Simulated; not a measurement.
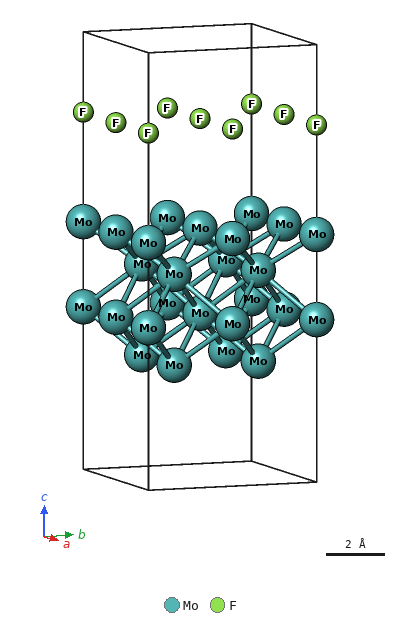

Fig. 1: The input geometry (ball-and-stick view of the 2 × 2 repeat of the cell, with the vacuum cut short, seen slightly off an axis).

## Single-point calculation of Mo₄F (part 1 of 2)

The run: single-point calculation of Mo₄F (slab, 5 atoms in the cell). Method and program: DFT PBE, scalar-relativistic, plane waves, PAW, PAW set soft_1, spin-polarised.

The structure derives from an entry of the Crystallography Open Database. Figures and captions count atoms from 1; the log counts them from 0 in places.

Output:
```
Engine: dft, x86_64-unknown-linux-gnu
Pseudopotentials: kind: paw
Pseudopotential: Mo, paw, valence charge 14, recommended cutoff 420 eV (normal), [file]
Pseudopotential: F, paw, valence charge 7, recommended cutoff 420 eV (normal), [file]
Functional definition: PBE
  parameter kappa = 0.804
  parameter beta = 0.06672455060314922
  exchange = pbe_x(kappa = kappa, mu = beta*pi^2/3)
  correlation = pbe_c(beta = beta)
Crystal: 5 atoms, lattice volume = 215.637 Å³
Basis set: ecut = 420 eV, 4241 PW (Γ), exchange–correlation on 48×48×300 points (8 copies of the dense FFT grid, shifted against one another)
Bands: 39, of which v1, the nominal top of the filled ones, is band 32 counted from 1 (31 counted from 0)
Symmetry: 8 space group operations
k-points: 15 of 64
Non-local potential: Mo, projectors of the file, l = 0: 3, l = 1: 2, l = 2: 2, l = 3: 1
Non-local potential: F, projectors of the file, l = 0: 2, l = 1: 2, l = 2: 1
PAW form: soft (Blöchl's): semilocal exchange-correlation on the pseudo side does not see the compensation charge
PAW one-centre angular grid: Mo, 590 points (default); XC on 64 Gauss nodes
PAW one-centre angular grid: F, 110 points (default); XC on 64 Gauss nodes
Starting moments: Σ|m| = 1 μB on 1 of 5 sites
Initial wavefunctions: pseudopotential atomic-orbital guess
Functional: x = pbe(κ = 0.804, μ = 0.2195149727645171), c = pbe(β = 0.06672455060314922)
SCF iter   1: F=—  HF=-20629.177059 eV  |F-HF|=—  |Δ(HF+E_count)|=         —  Δρ=5.86e-2 (↑3.34e-2 ↓5.86e-2)  dr2=5.32e1  dr2_m=1.10e0  M=0.007 μB ∫|m|=0.123 μB  β_m=0.30  ethr=3.10e-3  p=-0.000 e·Å  D=-8.54e-8 V/Å  ΔV_dip=0.00 eV  dr2_dipole=2.61e1  V_vac-E_F(+/−)=6.24/6.24 eV  ⟨swp⟩=7.9  Hψ=5225  notcnv=0
Mixer restart at iter 1: flushing history
efield: sawtooth ramp at fractional position 0.8612 (placed from the atoms, in the widest stretch of the axis that holds none; the zero of the levels goes with the place), width 0.0400; the density the first Hamiltonian is built on has a dipole p = -0.000 e·Å; the dipole correction subtracts the counter field D = -8.54e-8 V/Å, which shifts the + side's vacuum level by +0.00 eV against the − side's; the planar-averaged density in the ramp window peaks in size at 4.0e-6 e/Å³
preconditioner: auto → LDOS  [metal: Δε(μ)=0.029 eV  Ē_g=3.959 eV  σ=0.100 eV  W_gap=0.16  n_scr=42 (ndim 8)  ℏωp=13.6 eV  f_vac=0.532  D(μ)=4.06/eV (n_scr^D=12)]
spin=Collinear: LDOS preconditioning applied to the charge; magnetization (m = ρ↑ − ρ↓) channel mixes plain (no charge-response kernel on spin).
SCF iter   2: F=—  HF=-20626.253022 eV  |F-HF|=—  |Δ(HF+E_count)|=    2.92e0  Δρ=2.37e-2 (↑1.92e-2 ↓2.37e-2)  dr2=1.20e1  dr2_m=9.30e-2  M=0.439 μB ∫|m|=0.480 μB  β_m=0.43  ethr=3.10e-3  p=-0.181 e·Å  D=-1.52e-1 V/Å  ΔV_dip=3.28 eV  dr2_dipole=5.82e0  V_vac-E_F(+/−)=8.52/5.24 eV  ⟨swp⟩=4.0  Hψ=3019  notcnv=0  defer=48
density mixer auto → msr1: a metal under ldos (density of states about μ 2.53 of a free-electron gas's, 42 screened modes)
SCF iter   3: F=—  HF=-20625.160992 eV  |F-HF|=—  |Δ(HF+E_count)|=    1.09e0  Δρ=1.47e-2 (↑7.22e-3 ↓1.47e-2)  dr2=7.64e-1  dr2_m=1.37e-1  M=0.841 μB ∫|m|=0.874 μB  β_m=0.66  ethr=3.10e-3  p=-0.369 e·Å  D=-3.09e-1 V/Å  ΔV_dip=6.68 eV  dr2_dipole=2.85e-1  V_vac-E_F(+/−)=10.72/4.04 eV  ⟨swp⟩=3.9  Hψ=2903  notcnv=0  defer=46
SCF iter   4: F=—  HF=-20625.217063 eV  |F-HF|=—  |Δ(HF+E_count)|=   5.61e-2  Δρ=3.93e-3 (↑2.85e-3 ↓3.93e-3)  dr2=2.13e-1  dr2_m=7.96e-3  M=0.776 μB ∫|m|=0.814 μB  β_m=0.71  ethr=1.21e-3  p=-0.348 e·Å  D=-2.92e-1 V/Å  ΔV_dip=6.30 eV  dr2_dipole=8.43e-2  V_vac-E_F(+/−)=10.42/4.12 eV  ⟨swp⟩=2.0  Hψ=1739  notcnv=0  defer=46
SCF iter   5: F=—  HF=-20625.215990 eV  |F-HF|=—  |Δ(HF+E_count)|=   1.07e-3  Δρ=1.11e-3 (↑8.78e-4 ↓1.11e-3)  dr2=3.03e-2  dr2_m=3.70e-4  M=0.781 μB ∫|m|=0.826 μB  β_m=0.71  ethr=3.38e-4  p=-0.357 e·Å  D=-3.00e-1 V/Å  ΔV_dip=6.47 eV  dr2_dipole=4.73e-3  V_vac-E_F(+/−)=10.41/3.93 eV  ⟨swp⟩=1.6  Hψ=1456  notcnv=0  defer=46
SCF iter   6: F=—  HF=-20625.215897 eV  |F-HF|=—  |Δ(HF+E_count)|=   9.35e-5  Δρ=7.31e-4 (↑6.24e-4 ↓7.31e-4)  dr2=1.21e-2  dr2_m=1.35e-4  M=0.781 μB ∫|m|=0.822 μB  β_m=0.63  ethr=4.81e-5  p=-0.363 e·Å  D=-3.04e-1 V/Å  ΔV_dip=6.57 eV  dr2_dipole=2.26e-3  V_vac-E_F(+/−)=10.43/3.86 eV  ⟨swp⟩=2.3  Hψ=1636  notcnv=0  defer=46
SCF iter   7: F=—  HF=-20625.215657 eV  |F-HF|=—  |Δ(HF+E_count)|=   2.40e-4  Δρ=2.69e-4 (↑2.16e-4 ↓2.69e-4)  dr2=5.37e-4  dr2_m=5.26e-5  M=0.779 μB ∫|m|=0.821 μB  β_m=0.66  ethr=1.93e-5  p=-0.363 e·Å  D=-3.05e-1 V/Å  ΔV_dip=6.58 eV  dr2_dipole=4.10e-5  V_vac-E_F(+/−)=10.44/3.85 eV  ⟨swp⟩=2.2  Hψ=1495  notcnv=0  defer=46
SCF iter   8: F=—  HF=-20625.215785 eV  |F-HF|=—  |Δ(HF+E_count)|=   1.28e-4  Δρ=8.14e-5 (↑7.56e-5 ↓8.14e-5)  dr2=4.36e-5  dr2_m=4.61e-6  M=0.779 μB ∫|m|=0.819 μB  β_m=0.70  ethr=8.53e-7  p=-0.364 e·Å  D=-3.06e-1 V/Å  ΔV_dip=6.60 eV  dr2_dipole=1.15e-7  V_vac-E_F(+/−)=10.44/3.84 eV  ⟨swp⟩=3.0  Hψ=2023  notcnv=0  defer=46
SCF iter   9: F=—  HF=-20625.215806 eV  |F-HF|=—  |Δ(HF+E_count)|=   2.10e-5  Δρ=3.90e-5 (↑3.27e-5 ↓3.90e-5)  dr2=6.18e-5  dr2_m=2.07e-7  M=0.779 μB ∫|m|=0.819 μB  β_m=0.70  ethr=6.93e-8  p=-0.365 e·Å  D=-3.06e-1 V/Å  ΔV_dip=6.61 eV  dr2_dipole=2.42e-5  V_vac-E_F(+/−)=10.45/3.84 eV  ⟨swp⟩=2.8  Hψ=1940  notcnv=0  defer=46
SCF iter  10: F=—  HF=-20625.215807 eV  |F-HF|=—  |Δ(HF+E_count)|=   1.01e-6  Δρ=1.12e-5 (↑7.51e-6 ↓1.12e-5)  dr2=2.45e-6  dr2_m=7.06e-8  M=0.779 μB ∫|m|=0.819 μB  β_m=0.72  ethr=6.93e-8  p=-0.365 e·Å  D=-3.06e-1 V/Å  ΔV_dip=6.61 eV  dr2_dipole=8.85e-7  V_vac-E_F(+/−)=10.44/3.84 eV  ⟨swp⟩=1.6  Hψ=1261  notcnv=0  defer=46
SCF iter  11: F=—  HF=-20625.215808 eV  |F-HF|=—  |Δ(HF+E_count)|=   6.34e-7  Δρ=9.31e-6 (↑3.59e-6 ↓9.31e-6)  dr2=2.15e-7  dr2_m=5.50e-8  M=0.778 μB ∫|m|=0.819 μB  β_m=0.79  ethr=3.89e-9  p=-0.365 e·Å  D=-3.06e-1 V/Å  ΔV_dip=6.61 eV  dr2_dipole=6.17e-8  V_vac-E_F(+/−)=10.44/3.83 eV  ⟨swp⟩=2.1  Hψ=1584  notcnv=0  defer=46
SCF iter  12: F=—  HF=-20625.215808 eV  |F-HF|=—  |Δ(HF+E_count)|=   7.59e-8  Δρ=2.22e-6 (↑2.00e-6 ↓2.22e-6)  dr2=4.16e-8  dr2_m=5.02e-9  M=0.778 μB ∫|m|=0.819 μB  β_m=0.89  ethr=3.41e-10  p=-0.365 e·Å  D=-3.06e-1 V/Å  ΔV_dip=6.61 eV  dr2_dipole=1.11e-13  V_vac-E_F(+/−)=10.44/3.83 eV  ⟨swp⟩=2.5  Hψ=1800  notcnv=0  defer=46
SCF iter  13: F=-20625.215808 eV  HF=-20625.215808 eV  |F-HF|=1.03e-8  |Δ(HF+E_count)|=   7.61e-8  Δρ=1.42e-6 (↑1.01e-6 ↓1.42e-6)  dr2=1.58e-8  dr2_m=2.11e-9  M=0.778 μB ∫|m|=0.819 μB  ethr=6.60e-11  p=-0.365 e·Å  D=-3.06e-1 V/Å  ΔV_dip=6.61 eV  dr2_dipole=6.07e-9  V_vac-E_F(+/−)=10.44/3.83 eV  ⟨swp⟩=17.2  Hψ=10467  notcnv=0
WARN: efield: at this solve's end the planar-averaged density reaches 1.39e-5 e/Å³ inside the ramp window [0.8149, 0.9475] (bound 1e-5 e/Å³); the window's nearer edge stands 5.13 Å from this solve's nearest atom along the axis. Its work functions, free energy, forces, stress, dipole, levels and responses can be off, and this figure does not tell by how much. A short vacuum, a low `basis.ecutwfc` or `basis.ecutrho_ratio` and negative occupations (`scf.occupations.method`) can put density there. See the manual's quickstart, § The vacuum guard
SCF 1 converged in 13 iterations: F = -20625.215808 eV  dr2 = 1.58e-8
  greatest PAW one-centre occupation: 0.999 electrons in one spin orbital (limit 2), on the Mo atom at site 2 (counted from 0), in its partial waves of l = 0
```

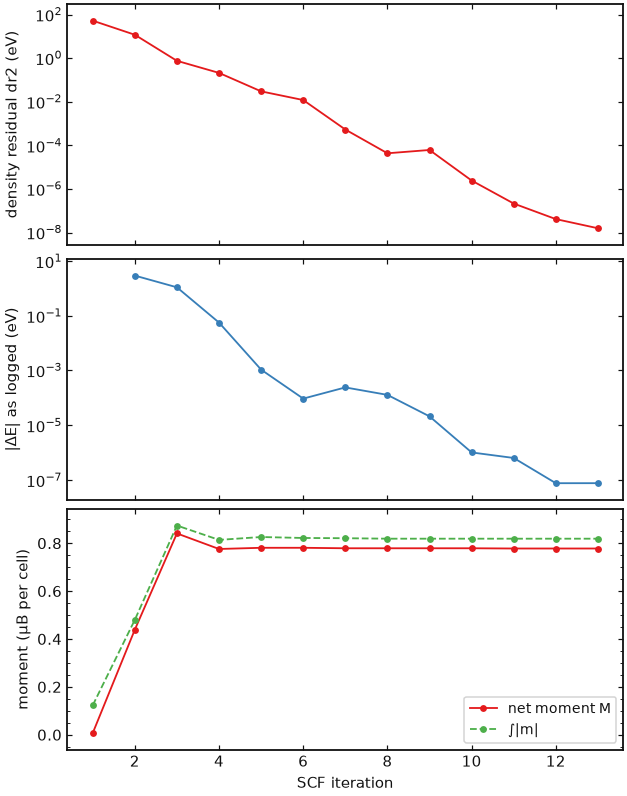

Fig. 2: Convergence of the self-consistent field: density residual dr2, size of the energy change and magnetic moment against the SCF iteration. The residual falls almost steadily, with no more than small rises. The net moment goes from 0.0 to 0.8 μB per cell.

```
WARN: The output density's exchange-correlation potential varies sharply where the density is thin. Do not read a vacuum level from v_tot or v_xc, or from such a field of the output density. On a cell that repeats whose density bears no net charge and no dipole along the vacuum's axis use v_es (v_loc + v_h of the components); under efield.dipole_correction with no amplitude use v_es + v_field, which holds any external_charges[].barrier, or the levels of the report's work_function block, which leave it out; under a non-zero efield.amplitude the vacuum is tilted and has no level; on a cell that repeats and bears such a dipole with no correction it is tilted too, and efield.dipole_correction with no amplitude gives each side of its ramp a level where efield: is served; in a cell that repeats whose density bears a net charge (total_charge, or a fill off its count) it is curved and has none; of a slab under crystal.periodic whose density bears no net charge use v_es, which has a level on each side, short of where the two are joined; of another it falls or rises all the way out and has none; of a slab beside external_charges read slab_vacuum_level instead, which it has where they leave it neutral. The grid or the basis barely resolves most such structure, and the values can differ between equally converged runs; as a rule a tighter scf.convergence.dr2_threshold does not remove it. Where the density itself ripples (under the LDA too) a higher basis.ecutwfc lessens it. The files hold the spikes' plane waves up to the density's cutoff. Files: v_tot_of_output_density and the like, and their columns of v_z.tsv (output.write_potential); v_xc_of_output_density and the like, and their columns of v_comp_z.tsv (output.write_potential_components). Measured: with its Gaussian average of σ = 0.25 Å subtracted twice, the exchange-correlation potential is over 0.1 eV at 71 of the grid points where the equally averaged density (valence and model cores) is under 1e-3 e/Å³, and 0.568 eV at the most among them, at an averaged density of 3.3e-7 e/Å³. The input density's (outcome.potential() and, of a run that writes arrays, v_tot and v_xc) is over 0.1 eV, so measured, at 30 points of its own thin density, 0.306 eV at the most. See output.write_potential in the manual, Limitations
SCF converged after 13 iterations
Magnetization: 0.7783 μB (31.8891 up, 31.1109 down)
Absolute magnetization: 0.8193 μB (∫|ρ↑−ρ↓|, with the PAW one-centre terms)
Spin contamination: 0.0830 ħ² per cell (⟨S²⟩ above its minimum at these occupations)
Per-site moments (μB) at R_I (Å): [(-0.00045349854690148286, 1.1290312542858825), (-0.0002818623052515524, 1.1290312542858825), (-0.0007538808968118892, 1.0828384840602445), (-0.00040861729286655935, 1.0828384840602445), (0.7919537773535271, 1.30369299786)]
Free energy (F): -20625.215808 eV
Harris-Foulkes:  -20625.215808 eV  (|F-HF|=1.03e-8)
Internal energy: -20625.187319 eV  (E = F + TS)
E sigma→0 (E₀):  -20625.201564 eV
Entropy (-TS):   -0.028489 eV (-5.698 meV/atom)
Fermi energy:    1.392810 eV
Dipole field:    D = -0.306103 V/Å  (p = -0.364779 e·Å, saw-weighted, corrected)
Work function:   Φ+ = 10.4433 eV   Φ− = 3.8349 eV
Levels:          The Fermi level and band energies are counted from a zero that moves with the ramp; work functions are not
Vacuum region:   at the solve's end the planar-averaged density reaches 1.39e-5 e/Å³ inside the ramp window [0.8149, 0.9475] (bound 1e-5 e/Å³)
```

The PBE single point behind this (5 atoms in its input) took 12 s on one thread of AMD EPYC 9R45 (Zen 5), with a peak memory of 0.54 GiB. The command was `dft run input.yaml --threads 1 --pin off --max-ram 3072MiB --backend cpu --events-out ev --progress --plain --runs-dir out`. The host was shared, so the time is rough. The program was a development build.
